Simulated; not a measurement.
## Run report: C3H6FGaO, molecular dynamics

System: C3H6FGaO.
Method: RKS PBE-d3bj/6-31G*.

The geometry comes from this level: PBE0-D4/def2-TZVP. Figures and captions count atoms from 1; the log counts them from 0 in places.

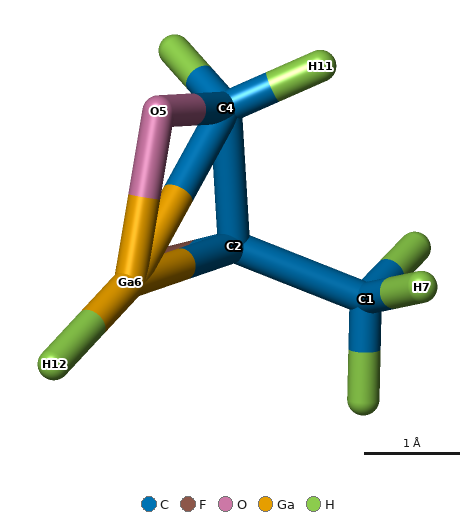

**Figure 1.** The structure as given in the input (stick view, seen at a tilt; atoms are numbered from 1 in the order of the input). Sticks mark near contacts.

The input
```yaml
crystal:
  periodic: [false, false, false]
  atoms:
    - {symbol: C, position_ang: [-0.862716, -1.017391, 0.743268]}
    - {symbol: C, position_ang: [-0.440391, 0.219590, 0.003963]}
    - {symbol: F, position_ang: [-1.591005, 0.896306, -0.404458]}
    - {symbol: C, position_ang: [0.524756, 0.002120, -1.178787]}
    - {symbol: O, position_ang: [1.701086, 0.743726, -0.867108]}
    - {symbol: Ga, position_ang: [1.031601, 1.428432, 0.683724]}
    - {symbol: H, position_ang: [0.011507, -1.582353, 1.077133]}
    - {symbol: H, position_ang: [-1.456383, -1.665801, 0.088851]}
    - {symbol: H, position_ang: [-1.466761, -0.769161, 1.617491]}
    - {symbol: H, position_ang: [0.059766, 0.367597, -2.101556]}
    - {symbol: H, position_ang: [0.773232, -1.058786, -1.309747]}
    - {symbol: H, position_ang: [1.715307, 2.435733, 1.647227]}
basis:
  gaussian: {orbitals: "6-31G*"}
hamiltonian: {xc: {name: PBE}, dispersion: d3bj}
md: {timestep: 0.5 fs, n_steps: 20, ensemble: nvt_langevin, temperature: 1000, initial_velocities: maxwell_boltzmann, friction: 0.01, seed: 553}
```

Launch command:
```bash
dft run in.yaml --threads 2 --pin off --events-out ev --progress --plain --max-ram 32768MiB --backend cpu
```

What the program printed
```
Functional definition: PBE
  name "PBE"
  cite "Perdew, Burke & Ernzerhof, Phys. Rev. Lett. 77, 3865 (1996) doi:10.1103/PhysRevLett.77.3865"
  parent pbe
  parameter kappa = 0.804
  parameter beta = 0.06672455060314922
  exchange = pbe_x(kappa = kappa, mu = beta*pi^2/3)
  correlation = pbe_c(beta = beta)
1416 factors; their error is unknown
mean field evaluation 1: about -60313.9122 eV, gradient 7.5e1 eV
mean field evaluation 2: about -60194.4164 eV, gradient 2.1e2 eV
mean field evaluation 4: about -60324.9389 eV, gradient 2.0e1 eV
mean field evaluation 8: about -60325.6836 eV, gradient 4.5e-1 eV
mean field evaluation 16: about -60325.6077 eV, gradient 2.1e-3 eV
mean field -60325.60765396 eV, -2216.9251911176 hartree, gradient 3.2e-5 eV, S^2 0.000000; 0 other end points of the search recorded, 0 dependent functions left out
the calculation of the forces begins
reference -60325.60770212 eV, -2216.9251928874 hartree; 36, 36 occupied and 86, 86 virtual orbitals, 1416 factors
md step     0: t =     0.00 fs  T =   916.7 K  F+E_penalty+E_count = -60325.85502900 eV  E_kin = 1.421860 eV  (32 SCF iters)
these checks for a lower state are left out or cut short: starts, cluster_reference, orbital_swaps, neighbouring_geometries, increment
1416 factors; their error is unknown
mean field -60325.58660930 eV, -2216.9244177406 hartree, gradient 1.1e-5 eV, S^2 0.000000; 0 other end points of the search recorded, 0 dependent functions left out
[... from here on the field's lines of each further geometry are left out, up to the last ...]
md step     1: t =     0.50 fs  T =   932.9 K  F+E_penalty+E_count = -60325.83381563 eV  E_kin = 1.447030 eV  (33 SCF iters)
md step     2: t =     1.00 fs  T =   909.9 K  F+E_penalty+E_count = -60325.77645620 eV  E_kin = 1.411288 eV  (33 SCF iters)
md step     3: t =     1.50 fs  T =   851.0 K  F+E_penalty+E_count = -60325.69308215 eV  E_kin = 1.319986 eV  (32 SCF iters)
md step     4: t =     2.00 fs  T =   785.3 K  F+E_penalty+E_count = -60325.60317349 eV  E_kin = 1.218146 eV  (33 SCF iters)
md step     5: t =     2.50 fs  T =   762.8 K  F+E_penalty+E_count = -60325.52378341 eV  E_kin = 1.183250 eV  (33 SCF iters)
md step     6: t =     3.00 fs  T =   761.5 K  F+E_penalty+E_count = -60325.45900742 eV  E_kin = 1.181162 eV  (33 SCF iters)
md step     7: t =     3.50 fs  T =   791.5 K  F+E_penalty+E_count = -60325.40264704 eV  E_kin = 1.227779 eV  (33 SCF iters)
md step     8: t =     4.00 fs  T =   698.1 K  F+E_penalty+E_count = -60325.34783580 eV  E_kin = 1.082806 eV  (33 SCF iters)
md step     9: t =     4.50 fs  T =   685.1 K  F+E_penalty+E_count = -60325.28911052 eV  E_kin = 1.062693 eV  (33 SCF iters)
md step    10: t =     5.00 fs  T =   636.8 K  F+E_penalty+E_count = -60325.22299892 eV  E_kin = 0.987752 eV  (34 SCF iters)
md step    11: t =     5.50 fs  T =   589.9 K  F+E_penalty+E_count = -60325.15590389 eV  E_kin = 0.914955 eV  (33 SCF iters)
md step    12: t =     6.00 fs  T =   581.2 K  F+E_penalty+E_count = -60325.09141982 eV  E_kin = 0.901443 eV  (33 SCF iters)
md step    13: t =     6.50 fs  T =   539.4 K  F+E_penalty+E_count = -60325.02953117 eV  E_kin = 0.836619 eV  (33 SCF iters)
md step    14: t =     7.00 fs  T =   500.1 K  F+E_penalty+E_count = -60324.98257289 eV  E_kin = 0.775691 eV  (34 SCF iters)
md step    15: t =     7.50 fs  T =   493.4 K  F+E_penalty+E_count = -60324.95324303 eV  E_kin = 0.765285 eV  (33 SCF iters)
md step    16: t =     8.00 fs  T =   528.5 K  F+E_penalty+E_count = -60324.93840201 eV  E_kin = 0.819716 eV  (34 SCF iters)
md step    17: t =     8.50 fs  T =   515.4 K  F+E_penalty+E_count = -60324.94213244 eV  E_kin = 0.799465 eV  (34 SCF iters)
md step    18: t =     9.00 fs  T =   501.9 K  F+E_penalty+E_count = -60324.96230569 eV  E_kin = 0.778538 eV  (34 SCF iters)
md step    19: t =     9.50 fs  T =   518.7 K  F+E_penalty+E_count = -60324.99650985 eV  E_kin = 0.804533 eV  (56 SCF iters)
the calculation of the forces begins
reference -60324.79371597 eV, -2216.8952794480 hartree; 36, 36 occupied and 86, 86 virtual orbitals, 1416 factors
1416 factors; their error is unknown
mean field -60324.79366851 eV, -2216.8952777040 hartree, gradient 2.3e-5 eV, S^2 0.000000; 1 other end points of the search recorded, 0 dependent functions left out
the calculation of the forces begins
reference -60324.79371597 eV, -2216.8952794480 hartree; 36, 36 occupied and 86, 86 virtual orbitals, 1416 factors
md step    20: t =    10.00 fs  T =   539.7 K  F+E_penalty+E_count = -60325.03374067 eV  E_kin = 0.837125 eV  (55 SCF iters)
```

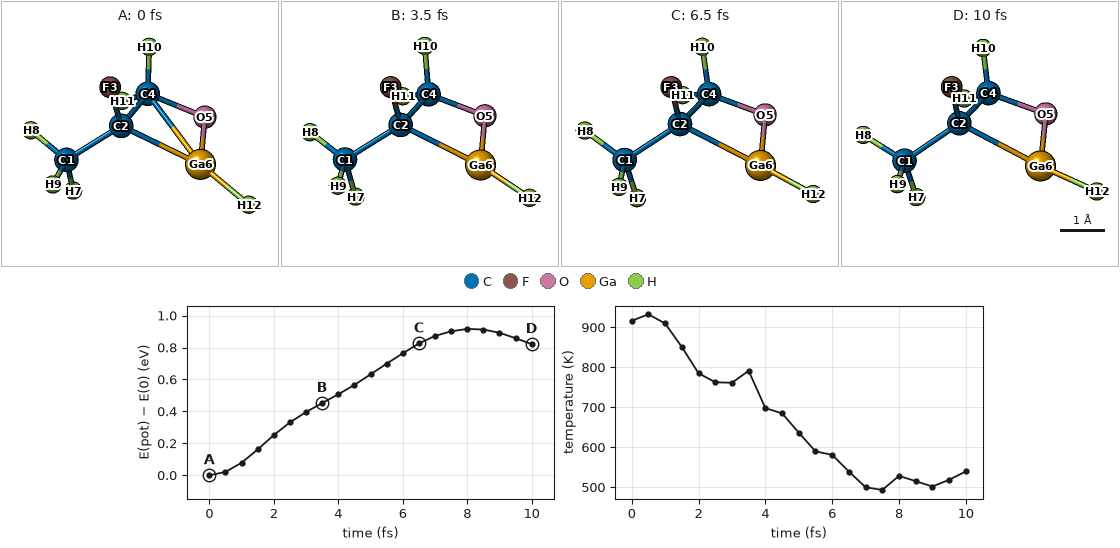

**Figure 2.** Frames of the molecular dynamics (ball-and-stick, seen at an oblique angle) above the curves, on which the letters mark them. The trajectory kept here has 21 frames over 10 fs. The temperature starts at 917 K, ranges from 493 to 933 K and averages 540 K over the second half. The potential energy ends 0.821 eV above its first value. After an unweighted best fit of the last frame on the first, the root-mean-square displacement is 0.15 Å.

```
Total energy: -60325.03378812 eV, -2216.9041019371 hartree
Atom 0 at    -0.865704    -1.079705     0.770740 Å, force    -1.867758     1.528557    -0.797776 eV/Å
Atom 1 at    -0.516403     0.214976    -0.031476 Å, force     1.838252    -1.555603    -0.038900 eV/Å
Atom 2 at    -1.648202     0.994316    -0.378273 Å, force     0.841382    -1.008186    -0.060216 eV/Å
Atom 3 at     0.611351    -0.104622    -1.236274 Å, force    -1.269270    -0.140200     1.266560 eV/Å
Atom 4 at     1.730513     0.694996    -0.967504 Å, force    -0.077760     0.654670     1.059130 eV/Å
Atom 5 at     1.025475     1.440335     0.711084 Å, force     0.050948     0.149117    -1.226316 eV/Å
Atom 6 at    -0.006562    -1.444473     1.295991 Å, force     1.177999    -0.858521    -0.282301 eV/Å
Atom 7 at    -1.512346    -1.861810     0.214439 Å, force     1.080640     0.982071     0.701782 eV/Å
Atom 8 at    -1.408838    -0.670244     1.621184 Å, force    -1.034590    -0.233328     0.355760 eV/Å
Atom 9 at     0.028824     0.148884    -2.097552 Å, force    -0.255293     0.808521    -1.470804 eV/Å
Atom 10 at     0.906964    -1.183938    -1.413385 Å, force    -0.362692     0.456472     0.784883 eV/Å
Atom 11 at     1.536074     2.848942     1.428636 Å, force    -0.121857    -0.783570    -0.291802 eV/Å
Dipole moment:    -0.143739    -0.216757     0.413307 e Å
```

Trajectory as extended XYZ (Å, eV, eV/Å), 9 of the 21 frames kept, from step=0 to step=20
```
12
Properties=species:S:1:pos:R:3:forces:R:3 step=0 time_fs=0.0 energy=-60325.85503 temperature=916.7
C    -0.8627   -1.0174    0.7433    0.0454  -0.0187   0.0529
C    -0.4404    0.2196    0.0040   -0.0938  -0.0029   0.0100
F    -1.5910    0.8963   -0.4045   -0.4313   0.2625  -0.1175
C     0.5248    0.0021   -1.1788   -0.1607  -0.1715  -0.0321
O     1.7011    0.7437   -0.8671    0.8354   0.1396  -0.4345
Ga    1.0316    1.4284    0.6837   -0.1612   0.1972   0.5638
H     0.0115   -1.5824    1.0771    0.2808  -0.2001   0.1270
H    -1.4564   -1.6658    0.0889   -0.2111  -0.2114  -0.2053
H    -1.4668   -0.7692    1.6175   -0.2009   0.0685   0.2905
H     0.0598    0.3676   -2.1016   -0.1673   0.1125  -0.3155
H     0.7732   -1.0588   -1.3097    0.1068  -0.3691  -0.0753
H     1.7153    2.4357    1.6472    0.1579   0.1935   0.1360
12
Properties=species:S:1:pos:R:3:forces:R:3 step=2 time_fs=1.0 energy=-60325.77646 temperature=909.9
C    -0.8670   -1.0319    0.7422    1.4324   1.1330   0.8423
C    -0.4516    0.2261    0.0054    0.5056  -0.5573  -0.1532
F    -1.5969    0.9046   -0.4002   -0.4048   0.1977  -0.1419
C     0.5398   -0.0078   -1.1819   -1.0758   0.3297  -0.3264
O     1.7032    0.7359   -0.8808    0.8351   0.3347  -0.1014
Ga    1.0318    1.4306    0.6861   -0.3180  -0.2130  -0.0124
H     0.0215   -1.5667    1.1273   -0.0215  -0.0915  -0.2506
H    -1.4491   -1.6595    0.1223   -0.9077  -1.0914  -0.9668
H    -1.4287   -0.7455    1.6158   -0.6813   0.0775   0.6542
H     0.0381    0.3393   -2.1089    0.0896   0.1761  -0.0385
H     0.7789   -1.0553   -1.3472    0.2049  -0.7466   0.1180
H     1.6917    2.4557    1.6042    0.3416   0.4509   0.3767
12
Properties=species:S:1:pos:R:3:forces:R:3 step=5 time_fs=2.5 energy=-60325.52378 temperature=762.8
C    -0.8695   -1.0499    0.7396    2.6208   2.3473   2.1859
C    -0.4705    0.2332    0.0059    1.3829  -1.1908  -0.3281
F    -1.6057    0.9184   -0.3949   -0.3712   0.0917  -0.1781
C     0.5621   -0.0242   -1.1848   -2.2693   0.6290  -0.8375
O     1.7067    0.7250   -0.8992    0.8234   0.5468   0.3054
Ga    1.0313    1.4331    0.6911   -0.5253  -0.7413  -0.7047
H     0.0446   -1.5450    1.1950   -0.6318   0.0996  -0.8671
H    -1.4523   -1.6654    0.1528   -1.4643  -1.8481  -1.4934
H    -1.3901   -0.7077    1.6239   -0.8987  -0.1344   0.5321
H     0.0035    0.2968   -2.1172    0.5069   0.2676   0.3441
H     0.7859   -1.0658   -1.3985    0.2813  -0.8412   0.4145
H     1.6554    2.4935    1.5489    0.5453   0.7736   0.6269
12
Properties=species:S:1:pos:R:3:forces:R:3 step=8 time_fs=4.0 energy=-60325.34784 temperature=698.1
C    -0.8666   -1.0626    0.7408    1.5509   2.4448   2.5969
C    -0.4872    0.2380    0.0038    2.0410  -1.6337  -0.3440
F    -1.6126    0.9347   -0.3895   -0.3143  -0.0344  -0.2041
C     0.5831   -0.0410   -1.1910   -2.9977   0.2668  -0.9783
O     1.7092    0.7155   -0.9151    0.8577   0.6743   0.5761
Ga    1.0304    1.4354    0.6967   -0.5879  -0.9833  -1.0903
H     0.0559   -1.5181    1.2523   -0.8517   0.0493  -1.2884
H    -1.4804   -1.6964    0.1480   -0.6190  -1.0669  -0.5533
H    -1.3734   -0.6719    1.6571   -0.6326  -0.6294  -0.4042
H    -0.0159    0.2523   -2.1146    0.6824   0.4592   0.3172
H     0.7892   -1.0962   -1.4368    0.2925  -0.4006   0.7298
H     1.6203    2.5541    1.4971    0.5788   0.8539   0.6426
12
Properties=species:S:1:pos:R:3:forces:R:3 step=10 time_fs=5.0 energy=-60325.22300 temperature=636.8
C    -0.8625   -1.0703    0.7439    0.4034   2.2034   2.2667
C    -0.4974    0.2379    0.0003    2.3267  -1.8205  -0.2847
F    -1.6169    0.9449   -0.3864   -0.2463  -0.1374  -0.2148
C     0.5957   -0.0511   -1.1963   -3.2554  -0.1575  -1.0029
O     1.7117    0.7100   -0.9244    0.8408   0.7392   0.6887
Ga    1.0292    1.4364    0.6997   -0.5021  -0.8810  -1.1279
H     0.0603   -1.4946    1.2769   -0.7997  -0.1030  -1.3873
H    -1.5060   -1.7297    0.1375    0.2503  -0.2312   0.2978
H    -1.3703   -0.6547    1.6756   -0.4832  -0.8915  -0.8664
H    -0.0258    0.2235   -2.1104    0.7515   0.5803   0.2206
H     0.7988   -1.1211   -1.4558    0.2419   0.0342   0.9238
H     1.6045    2.6032    1.4729    0.4720   0.6651   0.4864
12
Properties=species:S:1:pos:R:3:forces:R:3 step=12 time_fs=6.0 energy=-60325.09142 temperature=581.2
C    -0.8594   -1.0766    0.7489   -0.6900   1.9601   1.7100
C    -0.5057    0.2364   -0.0052    2.4418  -1.9620  -0.1733
F    -1.6226    0.9542   -0.3839   -0.1175  -0.2648  -0.2139
C     0.6043   -0.0612   -1.2021   -3.2243  -0.4768  -0.9061
O     1.7144    0.7052   -0.9341    0.7607   0.7883   0.7920
Ga    1.0285    1.4374    0.7022   -0.3475  -0.6215  -1.0800
H     0.0546   -1.4749    1.2922   -0.5407  -0.2937  -1.3291
H    -1.5289   -1.7709    0.1291    0.9768   0.5280   0.9711
H    -1.3722   -0.6445    1.6868   -0.4092  -1.0368  -1.1152
H    -0.0287    0.1999   -2.1043    0.7182   0.6711   0.0284
H     0.8174   -1.1429   -1.4685    0.1304   0.3869   1.0605
H     1.5923    2.6588    1.4586    0.3013   0.3212   0.2557
12
Properties=species:S:1:pos:R:3:forces:R:3 step=15 time_fs=7.5 energy=-60324.95324 temperature=493.4
C    -0.8578   -1.0811    0.7581   -1.8866   1.7737   0.6259
C    -0.5138    0.2310   -0.0145    2.3688  -1.9545  -0.0784
F    -1.6329    0.9685   -0.3823    0.2085  -0.5297  -0.1625
C     0.6118   -0.0762   -1.2137   -2.6731  -0.6307  -0.3474
O     1.7205    0.6999   -0.9485    0.5109   0.8217   0.9456
Ga    1.0274    1.4389    0.7062   -0.1216  -0.2143  -1.0548
H     0.0294   -1.4506    1.3031    0.2212  -0.6560  -0.9845
H    -1.5472   -1.8200    0.1308    1.5154   1.1644   1.4203
H    -1.3766   -0.6437    1.6795   -0.5436  -0.9508  -0.9471
H    -0.0131    0.1710   -2.0970    0.4111   0.8032  -0.4823
H     0.8560   -1.1632   -1.4710   -0.0795   0.5897   1.1177
H     1.5733    2.7408    1.4502    0.0684  -0.2167  -0.0524
12
Properties=species:S:1:pos:R:3:forces:R:3 step=18 time_fs=9.0 energy=-60324.96231 temperature=501.9
C    -0.8601   -1.0815    0.7660   -2.3622   1.6571  -0.3630
C    -0.5167    0.2215   -0.0247    2.0877  -1.7234  -0.0453
F    -1.6429    0.9846   -0.3799    0.6114  -0.8430  -0.0891
C     0.6135   -0.0929   -1.2274   -1.8205  -0.4255   0.6060
O     1.7268    0.6962   -0.9610    0.1715   0.7633   1.0373
Ga    1.0262    1.4398    0.7094    0.0127   0.0535  -1.1370
H     0.0005   -1.4419    1.3038    1.0253  -0.9131  -0.5068
H    -1.5389   -1.8479    0.1706    1.4555   1.2235   1.1843
H    -1.3905   -0.6592    1.6503   -0.8140  -0.5661  -0.3027
H     0.0135    0.1514   -2.0957   -0.0275   0.8595  -1.1199
H     0.8915   -1.1758   -1.4436   -0.2666   0.5256   0.9686
H     1.5520    2.8119    1.4383   -0.0735  -0.6114  -0.2325
12
Properties=species:S:1:pos:R:3:forces:R:3 step=20 time_fs=10.0 energy=-60325.03374 temperature=539.7
C    -0.8657   -1.0797    0.7707   -1.8678   1.5286  -0.7978
C    -0.5164    0.2150   -0.0315    1.8383  -1.5556  -0.0389
F    -1.6482    0.9943   -0.3783    0.8414  -1.0082  -0.0602
C     0.6114   -0.1046   -1.2363   -1.2693  -0.1402   1.2666
O     1.7305    0.6950   -0.9675   -0.0778   0.6547   1.0591
Ga    1.0255    1.4403    0.7111    0.0509   0.1491  -1.2263
H    -0.0066   -1.4445    1.2960    1.1780  -0.8585  -0.2823
H    -1.5123   -1.8618    0.2144    1.0806   0.9821   0.7018
H    -1.4088   -0.6702    1.6212   -1.0346  -0.2333   0.3558
H     0.0288    0.1489   -2.0976   -0.2553   0.8085  -1.4708
H     0.9070   -1.1839   -1.4134   -0.3627   0.4565   0.7849
H     1.5361    2.8489    1.4286   -0.1219  -0.7836  -0.2918
```

Results in brief

```csv
quantity,value
outcome,finished
mean temperature over the second half,540 K
trajectory,"20 steps, 10 fs"
ensemble,nvt_langevin
temperature in the input,1000 K
time step,0.5 fs
potential energy (last step),−60325.0338 eV
mean-field energy (last step),−60324.7937 eV
dispersion energy (last step),−0.2401 eV
SCF solution under orbital rotations (last step),stable
largest force (length of the vector) (last step),2.542 eV/Å
dipole moment (last step),2.35 D
hardware,"2 CPU threads, shared host"
wall time,49 s (CPU time 94 s)
peak memory,0.5 GiB
```

Notes

So short a trajectory is not equilibrated. The logged temperature at the start can lie below the typed one, since it is counted over all degrees of freedom. The temperature stays far from the 1000 K of the thermostat over the second half: the run isn't equilibrated.

Hardware: 2 threads of AMD EPYC 7R13. The machine was shared with other jobs. The program was a development build.
